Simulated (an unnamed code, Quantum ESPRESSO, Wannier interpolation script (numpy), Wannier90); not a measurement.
# CrB2: anomalous Hall and Nernst conductivities from Wannier functions, part 2 of 3

Aim: the intrinsic anomalous Hall and Nernst conductivities of CrB2, and how far they are converged.

Quantum ESPRESSO and Wannier90; PBE, plane waves, spinors with spin–orbit coupling; Wannier interpolation.

So far. Step 2 (The state with spin–orbit coupling): The run ends ferromagnetic, in the typed pattern.

## Step 7: Check of the interpolation

Level of this step: PBE plane-wave DFT on spinors with spin-orbit coupling, PseudoDojo norm-conserving fully relativistic potentials; Wannier interpolation (Wannier90).

Before any sum the model is held against the path.

File w.win:

```
(the same file with)
geninterp = true
```

On the command line:

```
> OMP_NUM_THREADS=1 postw90.x w > geninterp.out
```

What it wrote:

```text
[excerpt: banners, tables of k-points and intermediate centres left out]
                                    SYSTEM
                                    ------
                              Lattice Vectors (Ang)
                    a_1     2.970000   0.000000   0.000000
                    a_2    -1.485000   2.572095   0.000000
                    a_3     0.000000   0.000000   3.070000
                   Unit Cell Volume:      23.45211  (Ang^3)
                        Reciprocal-Space Vectors (Ang^-1)
                    b_1     2.115551   1.221414  -0.000000
                    b_2     0.000000   2.442827   0.000000
                    b_3     0.000000  -0.000000   2.046640
 *----------------------------------------------------------------------------*
 |   Site       Fractional Coordinate          Cartesian Coordinate (Ang)     |
 +----------------------------------------------------------------------------+
 | cr   1   0.00000   0.00000   0.00000   |    0.00000   0.00000   0.00000    |
 | b    1   0.33333   0.66667   0.50000   |   -0.00000   1.71473   1.53500    |
 | b    2   0.66667   0.33333   0.50000   |    1.48500   0.85737   1.53500    |
 *----------------------------------------------------------------------------*
 *-------------------------------- POSTW90 -----------------------------------*
 |  Number of Wannier Functions               :                34             |
 |  Number of electrons per state             :                 1             |
 |  Scissor shift applied to conduction bands :             0.000             |
 |  Number of valence bands                   :       not defined             |
 |  Fermi energy (eV)                         :             0.000             |
 |  Output verbosity (1=low, 5=high)          :                 1             |
[... cut ...]
 *----------------------------------------------------------------------------*
 *----------------------------------------------------------------------------*
 *------------------------Generic Band Interpolation--------------------------*
 |  Compute Properties at given k-points      :                 T             |
 |  Calculate band gradients                  :                 F             |
 |  Write data into a single file             :                 T             |
 *----------------------------------------------------------------------------*
 *---------------------------------- K-MESH ----------------------------------*
 +----------------------------------------------------------------------------+
 |                    Distance to Nearest-Neighbour Shells                    |
 |                    ------------------------------------                    |
 |          Shell             Distance (Ang^-1)          Multiplicity         |
 |          -----             -----------------          ------------         |
 +----------------------------------------------------------------------------+
 | The b-vectors are chosen automatically                                     |
 | The following shells are used:                       1,  2                 |
 +----------------------------------------------------------------------------+
 |                        Shell   # Nearest-Neighbours                        |
 |                        -----   --------------------                        |
 |                          1               2                                 |
 |                          2               6                                 |
 +----------------------------------------------------------------------------+
 | Completeness relation is fully satisfied [Eq. (B1), PRB 56, 12847 (1997)]  |
 +----------------------------------------------------------------------------+
 |                  b_k Vectors (Ang^-1) and Weights (Ang^2)                  |
 |                  ----------------------------------------                  |
 |            No.         b_k(x)      b_k(y)      b_k(z)        w_b           |
 |            ---        --------------------------------     --------        |
 +----------------------------------------------------------------------------+
 |                           b_k Directions (Ang^-1)                          |
 |                           -----------------------                          |
 |            No.           x           y           z                         |
 |            ---        --------------------------------                     |
 +----------------------------------------------------------------------------+
 Reading restart information from file w.chk :
 written on   at 22:49:56 ... done
 *---------------------------------------------------------------------------*
 |                      Generic Band Interpolation routines                  |
 *---------------------------------------------------------------------------*
 |                                All done.                                  |
 *---------------------------------------------------------------------------*
 *===========================================================================*
 *===========================================================================*
 All done: postw90 exiting
```

Hardware: 1 MPI rank of Arm Neoverse V2, shared host.

Wannier model against the run's bands. Electronic bands along the path, in eV, zero at the Fermi level; # counts the bands kept:

```tsv
point	#7	#8	#9	#10	#11	#12	#13	#14
Γ	-2.77	-2.21	-0.58	-0.55	0.73	0.77	1.99	2.16
M	-3.55	-2.56	-0.94	-0.20	0.26	0.33	1.67	2.69
K	-2.32	-2.28	-0.79	-0.75	-0.66	0.78	0.85	1.63
Γ	-2.77	-2.21	-0.58	-0.55	0.73	0.77	1.99	2.16
A	-1.14	-1.10	-0.98	-0.98	-0.90	-0.89	-0.83	-0.24
L	-4.42	-4.38	-0.46	-0.08	1.83	2.15	2.57	2.64
```

The same for DFT:

```tsv
point	#7	#8	#9	#10	#11	#12	#13	#14
Γ	-2.77	-2.21	-0.58	-0.55	0.73	0.77	1.99	2.03
M	-3.55	-2.56	-0.94	-0.20	0.26	0.33	1.67	2.39
K	-2.28	-2.26	-0.81	-0.75	-0.73	0.71	0.77	1.40
Γ	-2.77	-2.21	-0.58	-0.55	0.73	0.77	1.99	2.03
A	-1.14	-1.10	-0.98	-0.98	-0.90	-0.89	-0.83	-0.24
L	-4.42	-4.38	-0.46	-0.08	1.83	2.07	2.14	2.48
```

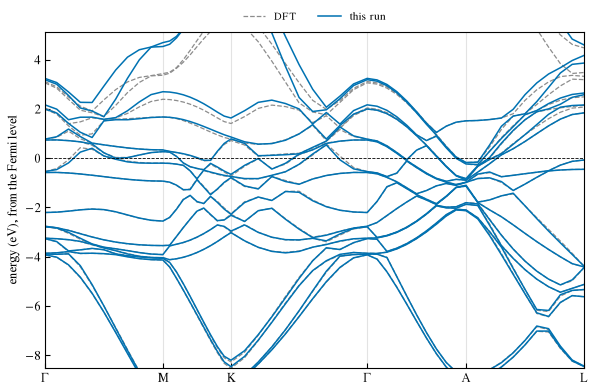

Electronic bands along the path; dashed: DFT.

Numbers from this step:

| Item | Value |
| --- | --- |
| miss along the path near the Fermi energy, r.m.s. | 0.0377 eV |
| miss along the path near the Fermi energy, largest | 0.2231 eV |

## Step 8: Hall conductivity by postw90

postw90 sums the same curvature point by point at zero temperature, here on a coarse mesh as a check of size and sign.

File w.win:

```
(the same file with)
berry = true
berry_task = ahc
berry_kmesh = 20 20 20
fermi_energy_min = 15.5537
fermi_energy_max = 17.5537
fermi_energy_step = 0.1
```

On the command line:

```
> OMP_NUM_THREADS=1 mpirun -n 4 postw90.x w > ahc.out
```

What it wrote:

```text
[excerpt: banners, tables of k-points and intermediate centres left out]
                                    SYSTEM
                                    ------
                              Lattice Vectors (Ang)
                    a_1     2.970000   0.000000   0.000000
                    a_2    -1.485000   2.572095   0.000000
                    a_3     0.000000   0.000000   3.070000
                   Unit Cell Volume:      23.45211  (Ang^3)
                        Reciprocal-Space Vectors (Ang^-1)
                    b_1     2.115551   1.221414  -0.000000
                    b_2     0.000000   2.442827   0.000000
                    b_3     0.000000  -0.000000   2.046640
 *----------------------------------------------------------------------------*
 |   Site       Fractional Coordinate          Cartesian Coordinate (Ang)     |
 +----------------------------------------------------------------------------+
 | cr   1   0.00000   0.00000   0.00000   |    0.00000   0.00000   0.00000    |
 | b    1   0.33333   0.66667   0.50000   |   -0.00000   1.71473   1.53500    |
 | b    2   0.66667   0.33333   0.50000   |    1.48500   0.85737   1.53500    |
 *----------------------------------------------------------------------------*
 *-------------------------------- POSTW90 -----------------------------------*
 |  Number of Wannier Functions               :                34             |
 |  Number of electrons per state             :                 1             |
 |  Scissor shift applied to conduction bands :             0.000             |
 |  Number of valence bands                   :       not defined             |
 |  Fermi energy     :      21 steps from   15.554 to   17.554 eV             |
 |  Output verbosity (1=low, 5=high)          :                 1             |
[... cut ...]
 ==========     7.9713     8.5627  1200.7189
 Fermi energy (ev):   16.5537
  Points triggering refinement:   42( 0.53%)
 AHC (S/cm)       x          y          z
 ==========    27.9602  -156.9492  -171.3370
 Fermi energy (ev):   16.6537
  Points triggering refinement:   27( 0.34%)
 AHC (S/cm)       x          y          z
 ==========   -80.0043   163.7973  -212.3480
 Fermi energy (ev):   16.7537
  Points triggering refinement:   14( 0.17%)
 AHC (S/cm)       x          y          z
 ==========   -22.6283    73.2765   -32.0983
 Fermi energy (ev):   16.8537
  Points triggering refinement:    0( 0.00%)
 AHC (S/cm)       x          y          z
 ==========     4.0650     1.2675     6.9801
 Fermi energy (ev):   16.9537
  Points triggering refinement:    1( 0.01%)
 AHC (S/cm)       x          y          z
 ==========    -3.9907    -2.3709   116.7743
 Fermi energy (ev):   17.0537
  Points triggering refinement:    0( 0.00%)
 AHC (S/cm)       x          y          z
 ==========    -1.6149     0.4284    16.0987
 Fermi energy (ev):   17.1537
  Points triggering refinement:   17( 0.21%)
 AHC (S/cm)       x          y          z
 ========== -1175.2252   572.4210  -641.5108
 Fermi energy (ev):   17.2537
  Points triggering refinement:   12( 0.15%)
 AHC (S/cm)       x          y          z
 ==========    25.8546     1.9177  -718.4589
 Fermi energy (ev):   17.3537
  Points triggering refinement:    0( 0.00%)
 AHC (S/cm)       x          y          z
 ==========     1.3466     1.0847  -248.1904
 Fermi energy (ev):   17.4537
  Points triggering refinement:    3( 0.04%)
 AHC (S/cm)       x          y          z
 ==========    65.0400    10.9496  -365.7700
 Fermi energy (ev):   17.5537
  Points triggering refinement:    0( 0.00%)
 AHC (S/cm)       x          y          z
 ==========     5.1015    -0.6350  -373.0455
 *===========================================================================*
 *===========================================================================*
 All done: postw90 exiting
```

T = 0 K, mesh [20, 20, 20]. Table of anomalous Hall conductivity by shift of the Fermi energy, zero at the Fermi energy typed for the model:

```tsv
shift of the Fermi energy (eV)	yz (S/cm)	zx (S/cm)	xy (S/cm)
-1.000	-8.3	-7	209
-0.900	-8.5	3.3	-63.6
-0.800	48.3	25.3	-272
-0.700	-31.5	-16.5	-677
-0.600	-82.8	10.4	-519
-0.500	1.4	-5	55.6
-0.400	9.7	-6.1	101
-0.300	-29.7	-9.5	-12.3
-0.200	-69	109	63.1
-0.100	8	8.6	1201
0.000	28	-157	-171
0.100	-80	164	-212
0.200	-22.6	73.3	-32.1
0.300	4.1	1.3	7
0.400	-4	-2.4	117
0.500	-1.6	0.4	16.1
0.600	-1175	572	-642
0.700	25.9	1.9	-718
0.800	1.3	1.1	-248
0.900	65	10.9	-366
1.000	5.1	-0.6	-373
```

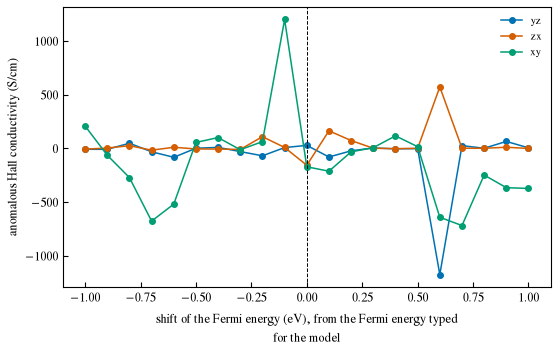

Anomalous Hall conductivity, plotted against shift of the Fermi energy.

The scan is centred on the Fermi energy typed for the model. At zero temperature and on this coarse mesh it is a rough check: at zero shift it gives (28, -157, -171) S/cm, and the dense sum at 100 K, made further on, gives (0, 0, -288) at a Fermi energy moved by -25 meV. The two lie far apart, so the check confirms nothing.

(Continued in part 3 of 3.)

[Logs and program files are shortened in this print: banners, set-up blocks, solver, clock and traceback lines can be left out without a mark of their own.]

[Logs are printed without paths, hosts, clocks, repeated set-up lines and the standing remarks that a program may print on its own settings, such as how far it seeks lower states.]

[Hosts, paths, dates, database ids (printed as entryN), source tags and the programs' standing remarks are cut or masked in the printed files.]

[Where a cell is said to come from a database of computed structures, the database is the Materials Project.]

[Lattice constants of own cells that a recipe calls measured were typed without a cited source.]

[This study's Quantum ESPRESSO runs used version 7.5.]
